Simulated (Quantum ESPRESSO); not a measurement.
**AlN (P6_3mc): modes at Γ and the response to a field**

Which modes does AlN (P6_3mc) have at the zone centre?

Method: DFT LDA, scalar-relativistic, plane waves, PseudoDojo norm-conserving pseudopotentials, in Quantum ESPRESSO 7.5.

The experiments to compare with:

“Electronic structure and chemical bonding anisotropy investigation of wurtzite AlN” (2011, arxiv:1112.6088) quotes from earlier work for AlN, wurtzite (literature value): lattice constant a (a lattice parameter, reported experimental value) 3.111 Å [Literature experimental value cited in the paper's theory part].

“Structural, Surface and Optical Studies of m- and c-Face AlN Crystals Grown by Physical Vapor Transport Method” (2023, pmc:10004678) reports for AlN, wurtzite, by micro-Raman, 532 nm excitation (m-face PVT-grown bulk crystal, 300 K): Raman mode (E2(low)) about 247.6 cm⁻¹; Raman mode (A1(TO)) about 610.4 cm⁻¹ [m-face sample; 325 nm excitation gives 609.2 cm-1]; Raman mode (E2(high)) about 656.1 cm⁻¹ [stress-sensitive mode; residual stress in the crystal is evaluated from it]; Raman mode (E1(TO)) about 669.1 cm⁻¹.

The database entry behind the starting cell differs from later determinations by our own check (inner coordinate u about 0.002 short), so it need not match the best structure at ambient conditions.

### Step 1. The structure

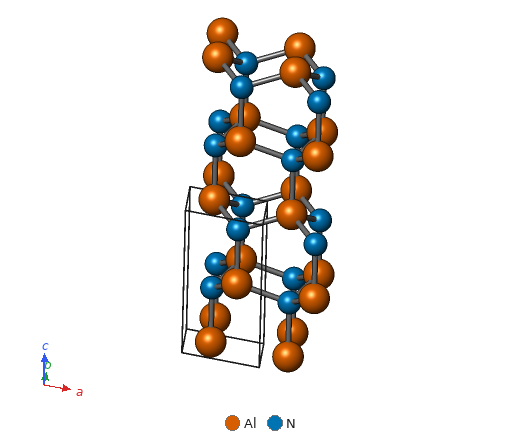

The cell as given, slightly off an axis (aluminium orange, nitrogen blue). 2×2×2 cells are drawn. Some periodic images of atoms are drawn too.

As a file:

```cif
data_structure
_symmetry_space_group_name_H-M 'P6_3mc'
_symmetry_Int_Tables_number 186
_cell_length_a 3.1130
_cell_length_b 3.1130
_cell_length_c 4.9810
_cell_angle_alpha 90.000
_cell_angle_beta 90.000
_cell_angle_gamma 120.000
_cell_volume 41.80
loop_
_atom_site_label
_atom_site_type_symbol
_atom_site_symmetry_multiplicity
_atom_site_Wyckoff_symbol
_atom_site_fract_x
_atom_site_fract_y
_atom_site_fract_z
_atom_site_occupancy
Al1 Al 2 b 0.33333 0.66667 0.00000 1
N1 N 2 b 0.33333 0.66667 0.38000 1
```

### Step 2. A probe with smearing

A cheap run with smearing and empty bands tells whether the crystal has a gap, which decides between fixed occupations and smearing later on.

The input, probe.in:

```
 &control
    calculation='scf',
    prefix='x',
    outdir='./tmp',
    pseudo_dir='./pseudo',
    tprnfor=.true.,
    tstress=.true.,
    verbosity='high',
 /
 &system
    ibrav=4,
    celldm(1)=5.88271743,
    celldm(3)=1.60006425,
    nat=4,
    ntyp=2,
    ecutwfc=84.0,
    occupations='smearing',
    smearing='gaussian',
    degauss=0.01,
 /
 &electrons
    conv_thr=1.0d-07,
    mixing_beta=0.7,
    electron_maxstep=100,
 /
ATOMIC_SPECIES
 Al     26.9815  Al.upf
 N      14.0070  N.upf
ATOMIC_POSITIONS crystal
 Al     0.333333333   0.666666667   0.000000000
 Al     0.666666667   0.333333333   0.500000000
 N      0.333333333   0.666666667   0.380000000
 N      0.666666667   0.333333333   0.880000000
K_POINTS automatic
 6 6 4 0 0 0
```

On the command line:

```console
$ OMP_NUM_THREADS=1 mpirun -n 4 pw.x -nk 4 -in probe.in > probe.out
```

The program printed:

```text
[banners, grids, parts of the stress and lines that vanish by symmetry left out]
Program PWSCF v.7.5
     bravais-lattice index     =            4
     lattice parameter (alat)  =       5.8827  a.u.
[...]
kinetic-energy cutoff     =      84.0000  Ry
     charge density cutoff     =     336.0000  Ry
     scf convergence threshold =      1.0E-07
[...]
Exchange-correlation= SLA  PW   NOGX NOGC
                           (   1   4   0   0   0   0   0)
[...]
12 Sym. Ops. (no inversion) found ( 6 have fractional translation)
[...]
(     0          1          0      )
                  (     0          0          1      )
[...]
(  0.0000000  1.0000000  0.0000000 )
                  (  0.0000000  0.0000000  1.0000000 )
[...]
(     0         -1          0      )       (  0.0000000 )
[...]
(     0          0          1      )
[...]
( -0.8660254 -0.5000000  0.0000000 )
                  (  0.0000000  0.0000000  1.0000000 )
[...]
number of k points=    21  Gaussian smearing, width (Ry)=  0.0100
[...]
End of self-consistent calculation
[...]
the Fermi energy is     8.3862 ev
!    total energy              =     -51.37324488 Ry
[...]
convergence has been achieved in   9 iterations
[...]
atom    1 type  1   force =     0.00000000    0.00000000   -0.00448450
     atom    2 type  1   force =     0.00000000    0.00000000   -0.00448450
     atom    3 type  2   force =     0.00000000    0.00000000    0.00448450
     atom    4 type  2   force =    -0.00000000   -0.00000000    0.00448450
[...]
Total force =     0.008969     Total SCF correction =     0.000015
[...]
total   stress  (Ry/bohr**3)                   (kbar)     P=      -59.01
[...]
XML data file, charge density, pseudopotentials, collected wavefunctions

   JOB DONE.
```

Wall time 5.7 s (4 MPI ranks of Arm Neoverse V1, shared host).

Read from the output:

| Item | Value |
| --- | --- |
| volume per atom | 10.45 Å³ |
| pressure | -5.900 GPa |
| gap on the k-mesh | 4.255 eV |

A gap of 4.3 eV opens on this mesh, so the crystal is taken as an insulator; the start stands at -5.9 GPa.

### Step 3. Relaxation

The relaxation runs at a cutoff a fifth above that of the response, since stress converges more slowly with the basis than frequencies do. Forces and stress are brought to rest with tight thresholds.

The input, relax.in:

```
 &control
    calculation='vc-relax',
    prefix='x',
    outdir='./tmp',
    pseudo_dir='./pseudo',
    tprnfor=.true.,
    tstress=.true.,
    forc_conv_thr=2.0d-05,
    etot_conv_thr=1.0d-07,
    nstep=40,
 /
 &system
    ibrav=4,
    celldm(1)=5.88271743,
    celldm(3)=1.60006425,
    nat=4,
    ntyp=2,
    ecutwfc=101,
    occupations='fixed',
    nbnd=10,
 /
 &electrons
    conv_thr=1.0d-11,
    mixing_beta=0.7,
    electron_maxstep=100,
 /
 &ions
 /
 &cell
    press_conv_thr=0.2,
 /
ATOMIC_SPECIES
 Al     26.9815  Al.upf
 N      14.0070  N.upf
ATOMIC_POSITIONS crystal
 Al     0.333333333   0.666666667   0.000000000
 Al     0.666666667   0.333333333   0.500000000
 N      0.333333333   0.666666667   0.380000000
 N      0.666666667   0.333333333   0.880000000
K_POINTS automatic
 9 9 4 0 0 0
```

On the command line:

```console
$ OMP_NUM_THREADS=1 mpirun -n 4 pw.x -nk 4 -in relax.in > relax.out
```

The program printed:

```text
[banners, grids, parts of the stress and lines that vanish by symmetry left out]
[banner, memory and clock lines left out]
Program PWSCF v.7.5

[...]
kinetic-energy cutoff     =     101.0000  Ry
     charge density cutoff     =     404.0000  Ry
     scf convergence threshold =      1.0E-11
[...]
energy convergence thresh.=      1.0E-07
     force convergence thresh. =      2.0E-05
     press convergence thresh. =      2.0E-01
     Exchange-correlation= SLA  PW   NOGX NOGC
                           (   1   4   0   0   0   0   0)
[...]
12 Sym. Ops. (no inversion) found ( 6 have fractional translation)
[...]
number of k points=    36
[...]
End of self-consistent calculation
[...]
highest occupied, lowest unoccupied level (ev):     6.7929   11.0487
!    total energy              =     -51.37341889 Ry
[...]
convergence has been achieved in  15 iterations
[...]
atom    1 type  1   force =     0.00000000    0.00000000   -0.00443932
     atom    2 type  1   force =     0.00000000    0.00000000   -0.00443932
     atom    3 type  2   force =     0.00000000    0.00000000    0.00443932
     atom    4 type  2   force =     0.00000000    0.00000000    0.00443932
     Total force =     0.008879     Total SCF correction =     0.000000
[...]
total   stress  (Ry/bohr**3)                   (kbar)     P=      -58.58
[...]
number of bfgs steps    =   0
[...]
CELL_PARAMETERS (alat=  5.88271743)
[...]
ATOMIC_POSITIONS (crystal)
Al               0.3333333330        0.6666666670       -0.0004716299
Al               0.6666666670        0.3333333330        0.4995283701
N                0.3333333330        0.6666666670        0.3804716299
N                0.6666666670        0.3333333330        0.8804716299
[...]
New effective cutoffs (rho, wfc):  412.17  103.25
[...]
End of self-consistent calculation
[...]
highest occupied, lowest unoccupied level (ev):     7.1163   11.6347
!    total energy              =     -51.37516705 Ry
[...]
convergence has been achieved in  10 iterations
[...]
atom    1 type  1   force =    -0.00000000   -0.00000000   -0.00129111
     atom    2 type  1   force =    -0.00000000    0.00000000   -0.00129111
     atom    3 type  2   force =     0.00000000    0.00000000    0.00129111
     atom    4 type  2   force =    -0.00000000   -0.00000000    0.00129111
     Total force =     0.002582     Total SCF correction =     0.000000
[...]
total   stress  (Ry/bohr**3)                   (kbar)     P=        1.26
[...]
number of bfgs steps    =   1
[...]
CELL_PARAMETERS (alat=  5.88271743)
[...]
ATOMIC_POSITIONS (crystal)
[...]
New effective cutoffs (rho, wfc):  411.96  103.17
[...]
End of self-consistent calculation
[...]
highest occupied, lowest unoccupied level (ev):     7.1171   11.6250
!    total energy              =     -51.37517622 Ry
[...]
convergence has been achieved in   6 iterations
[...]
atom    1 type  1   force =    -0.00000000   -0.00000000   -0.00091112
     atom    2 type  1   force =     0.00000000    0.00000000   -0.00091112
     atom    3 type  2   force =    -0.00000000    0.00000000    0.00091112
     atom    4 type  2   force =    -0.00000000   -0.00000000    0.00091112
     Total force =     0.001822     Total SCF correction =     0.000000
[...]
total   stress  (Ry/bohr**3)                   (kbar)     P=        0.01
[...]
number of bfgs steps    =   2
[...]
CELL_PARAMETERS (alat=  5.88271743)
[...]
ATOMIC_POSITIONS (crystal)
[...]
New effective cutoffs (rho, wfc):  411.85  103.10
[...]
End of self-consistent calculation
[...]
highest occupied, lowest unoccupied level (ev):     7.1255   11.6250
!    total energy              =     -51.37518355 Ry
[...]
convergence has been achieved in   6 iterations
[...]
atom    1 type  1   force =    -0.00000000   -0.00000000   -0.00046022
     atom    2 type  1   force =    -0.00000000   -0.00000000   -0.00046022
[...]
Total force =     0.000920     Total SCF correction =     0.000001
[...]
total   stress  (Ry/bohr**3)                   (kbar)     P=       -0.25
[...]
number of bfgs steps    =   3
[...]
CELL_PARAMETERS (alat=  5.88271743)
[...]
ATOMIC_POSITIONS (crystal)
[...]
New effective cutoffs (rho, wfc):  411.82  103.04
[...]
End of self-consistent calculation
[...]
highest occupied, lowest unoccupied level (ev):     7.1370   11.6293
!    total energy              =     -51.37518644 Ry
[...]
convergence has been achieved in   6 iterations
[...]
Total force =     0.000003     Total SCF correction =     0.000001
[...]
total   stress  (Ry/bohr**3)                   (kbar)     P=       -0.10
[...]
number of bfgs steps    =   4
[...]
small trust_radius: resetting bfgs history
[...]
CELL_PARAMETERS (alat=  5.88271743)
[...]
ATOMIC_POSITIONS (crystal)
[...]
New effective cutoffs (rho, wfc):  411.84  103.04
[...]
End of self-consistent calculation
[...]
highest occupied, lowest unoccupied level (ev):     7.1376   11.6303
!    total energy              =     -51.37518645 Ry
[...]
convergence has been achieved in   6 iterations
[...]
atom    1 type  1   force =     0.00000000    0.00000000   -0.00000578
     atom    2 type  1   force =    -0.00000000   -0.00000000   -0.00000578
     atom    3 type  2   force =     0.00000000    0.00000000    0.00000578
     atom    4 type  2   force =    -0.00000000   -0.00000000    0.00000578
     Total force =     0.000012     Total SCF correction =     0.000000
[...]
total   stress  (Ry/bohr**3)                   (kbar)     P=        0.01
[...]
bfgs converged in   6 scf cycles and   5 bfgs steps
[...]
End of BFGS Geometry Optimization
     Final enthalpy           =     -51.3751864488 Ry
     File ./tmp/x.bfgs deleted, as requested
[...]
CELL_PARAMETERS (alat=  5.88271743)
[...]
ATOMIC_POSITIONS (crystal)
[...]
N                0.3333333330        0.6666666670        0.3809760718
N                0.6666666670        0.3333333330        0.8809760718
[...]
Final scf calculation at the relaxed structure.
[...]
kinetic-energy cutoff     =     101.0000  Ry
     charge density cutoff     =     404.0000  Ry
     scf convergence threshold =      1.0E-13
[...]
press convergence thresh. =      2.0E-01
     Exchange-correlation= SLA  PW   NOGX NOGC
                           (   1   4   0   0   0   0   0)
[...]
12 Sym. Ops. (no inversion) found ( 6 have fractional translation)
[...]
number of k points=    36
[...]
c_bands:  1 eigenvalues not converged
[...]
End of self-consistent calculation
[...]
highest occupied, lowest unoccupied level (ev):     7.1376   11.6303
!    total energy              =     -51.37517283 Ry
[...]
convergence has been achieved in  20 iterations
[...]
atom    1 type  1   force =     0.00000000    0.00000000   -0.00000593
     atom    2 type  1   force =     0.00000000   -0.00000000   -0.00000593
     atom    3 type  2   force =     0.00000000    0.00000000    0.00000593
     atom    4 type  2   force =    -0.00000000   -0.00000000    0.00000593
     Total force =     0.000012     Total SCF correction =     0.000000
[...]
total   stress  (Ry/bohr**3)                   (kbar)     P=        0.02
[...]
XML data file, charge density, pseudopotentials, collected wavefunctions
```

The job ended after 57 s (4 MPI ranks).

Relaxation path:

| step | energy less that of the first step (eV) | largest force (eV/Å) | pressure (GPa) | volume (Å³) |
| --- | --- | --- | --- | --- |
| 1 | 0.0000 | 0.1141 | -5.86 | 41.80 |
| 2 | -0.0238 | 0.0332 | 0.13 | 40.57 |
| 3 | -0.0239 | 0.0234 | 0.00 | 40.59 |
| 4 | -0.0240 | 0.0118 | -0.03 | 40.59 |
| 5 | -0.0240 | 0.0000 | -0.01 | 40.58 |
| 6 | -0.0240 | 0.0001 | 0.00 | 40.58 |
| 7 | -0.0239 | 0.0002 | 0.00 | 40.58 |

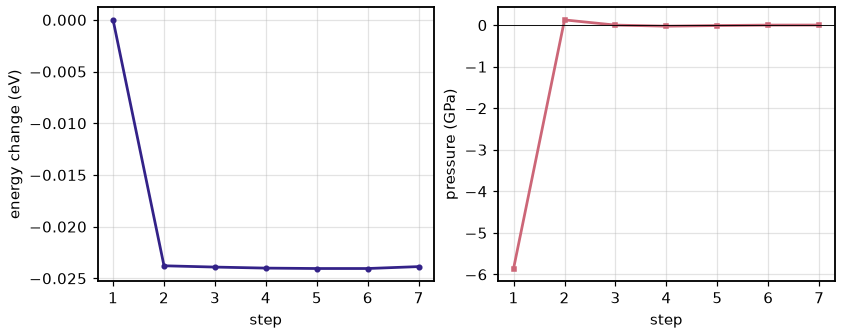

Energy and pressure along the relaxation.

| conventional cell, symmetrised | before | after | change |
| --- | --- | --- | --- |
| a (Å) | 3.113 | 3.082 | -1.0 % |
| b (Å) | 3.113 | 3.082 | -1.0 % |
| c (Å) | 4.981 | 4.933 | -1.0 % |
| volume (Å³/atom) | 10.45 | 10.15 | -2.9 % |

Final coordinates:

```xyz
4
Lattice="3.0820 0.0000 0.0000 -1.5410 2.6691 0.0000 0.0000 0.0000 4.9333" Properties=species:S:1:pos:R:3 pbc="T T T"
Al    0.0000    1.7794   -0.0048
Al    1.5410    0.8897    2.4618
N     0.0000    1.7794    1.8795
N     1.5410    0.8897    4.3461
```

The last row of the table of steps is pw.x's closing run on a basis chosen anew for the final cell, so its energy can jump.

Numbers from this step:

* volume per atom: 10.15 Å³
* pressure: 0.002333 GPa
* gap on the k-mesh: 4.493 eV

The volume changes by -2.9 % from the cell with which this run began.

### Step 4. Ground state

Perturbation theory inherits every error of the wavefunctions, so the threshold is set near the limit of the arithmetic. With a gap, occupations are fixed, which also allows the response to an electric field.

The input, scf.in:

```
 &control
    calculation='scf',
    prefix='x',
    outdir='./tmp',
    pseudo_dir='./pseudo',
    tprnfor=.true.,
    tstress=.true.,
 /
 &system
    ibrav=4,
    celldm(1)=5.82420109,
    celldm(3)=1.60065706,
    nat=4,
    ntyp=2,
    ecutwfc=84.0,
    occupations='fixed',
    nbnd=10,
 /
 &electrons
    conv_thr=1.0d-12,
    mixing_beta=0.7,
    electron_maxstep=100,
 /
ATOMIC_SPECIES
 Al     26.9815  Al.upf
 N      14.0070  N.upf
ATOMIC_POSITIONS crystal
 Al     0.333333333   0.666666667  -0.000976072
 Al     0.666666667   0.333333333   0.499023928
 N      0.333333333   0.666666667   0.380976072
 N      0.666666667   0.333333333   0.880976072
K_POINTS automatic
 9 9 4 0 0 0
```

On the command line:

```console
$ OMP_NUM_THREADS=1 mpirun -n 4 pw.x -nk 4 -in scf.in > scf.out
```

The program printed:

```text
[banners, grids, parts of the stress and lines that vanish by symmetry left out]
[banner, memory and clock lines left out]
Program PWSCF v.7.5

[...]
kinetic-energy cutoff     =      84.0000  Ry
     charge density cutoff     =     336.0000  Ry
     scf convergence threshold =      1.0E-12
[...]
Exchange-correlation= SLA  PW   NOGX NOGC
                           (   1   4   0   0   0   0   0)
[...]
12 Sym. Ops. (no inversion) found ( 6 have fractional translation)
[...]
number of k points=    36
[...]
End of self-consistent calculation
[...]
highest occupied, lowest unoccupied level (ev):     7.1377   11.6303
!    total energy              =     -51.37509974 Ry
[...]
convergence has been achieved in  17 iterations
[...]
atom    1 type  1   force =     0.00000000    0.00000000   -0.00000658
     atom    2 type  1   force =     0.00000000    0.00000000   -0.00000658
     atom    3 type  2   force =     0.00000000    0.00000000    0.00000658
     atom    4 type  2   force =     0.00000000   -0.00000000    0.00000658
     Total force =     0.000013     Total SCF correction =     0.000000
[...]
total   stress  (Ry/bohr**3)                   (kbar)     P=        0.13
[...]
XML data file, charge density, pseudopotentials, collected wavefunctions
```

It took 12 s on 4 MPI ranks; 47 s of CPU time.

This step gave:

```
pressure : 0.01267 GPa
```

The cell stands at 0.013 GPa, close enough for phonons.

(Part 1 of 3 ends here.)

[Host names and launcher messages were left out of these logs when they were recorded.]

[Logs are printed without paths, hosts, clocks, repeated set-up lines and the standing remarks that a program may print on its own settings, such as how far it seeks lower states.]

[Hosts, paths, dates, database ids (printed as entryN), source tags and the programs' standing remarks are cut or masked in the printed files.]
